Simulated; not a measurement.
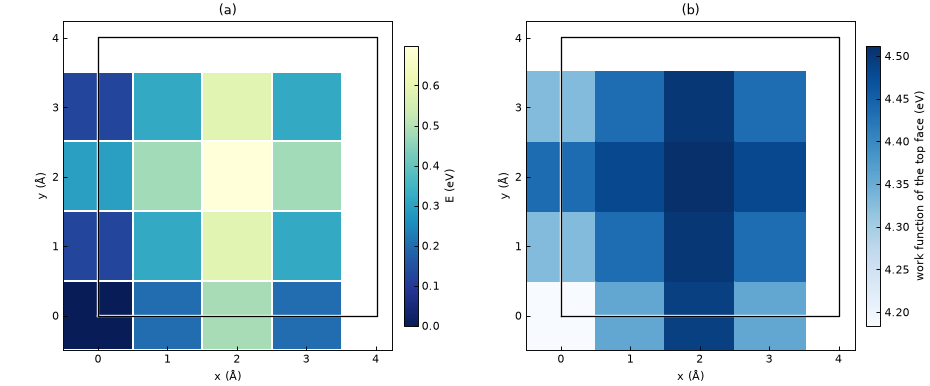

Cu on a GaAs(100) slab cut from the F-43m phase, its upper half relaxed before the scan (4 atoms of substrate and one adsorbate in a 1 × 1 cell). 
- Cu is moved over the surface cell at a fixed height above a rigid substrate; the origin of the map has the adsorbate above Ga4; the height is held at 2.80 Å.
- Places are given modulo a cell vector. The map is drawn in real space over the plane of the surface.
- Grid: 4 × 4 points; 9 points were computed and 7 follow by symmetry.
- Energies: eV, counted from the lowest grid point.
- With one adsorbate in each 1 × 1 cell, its nearest image is 4.0 Å away, so neighbouring adsorbates interact. At a fixed height the lowest place need not be the adsorption site.
- Computed with DFT PBE+D3(BJ), scalar-relativistic, plane waves, PAW. Settings: cutoff 420 eV, k-mesh 7×7×1, gaussian smearing 0.05 eV, spin-polarised.

Panel (a) is the energy and panel (b) the computed work function of the top face on the same grid.

The picture shows one coloured cell a grid point, the outline of one cell of the plane.

**How does the work function of the top face vary over the map, and what is it at the lowest grid point?**

It runs from 4.18 eV at the top site over a surface Ga atom, (0/4, 0/4) of the cell vectors to 4.51 eV at a fourfold hollow over a third-layer Ga atom, (2/4, 2/4) of the cell vectors. At the lowest grid point, the top site over a surface Ga atom, (0/4, 0/4) of the cell vectors, it is 4.18 eV.

PAW datasets: the set soft_1.

The run behind this (5 atoms in its input) took 29 min (wall time) on one thread of AMD EPYC 7R43 (Zen 3). The command was `dft run input.yaml --threads 1 --pin off --max-ram 3072MiB --backend cpu --events-out ev --progress --plain --runs-dir out`. The host was shared with other jobs. The program was a development build.
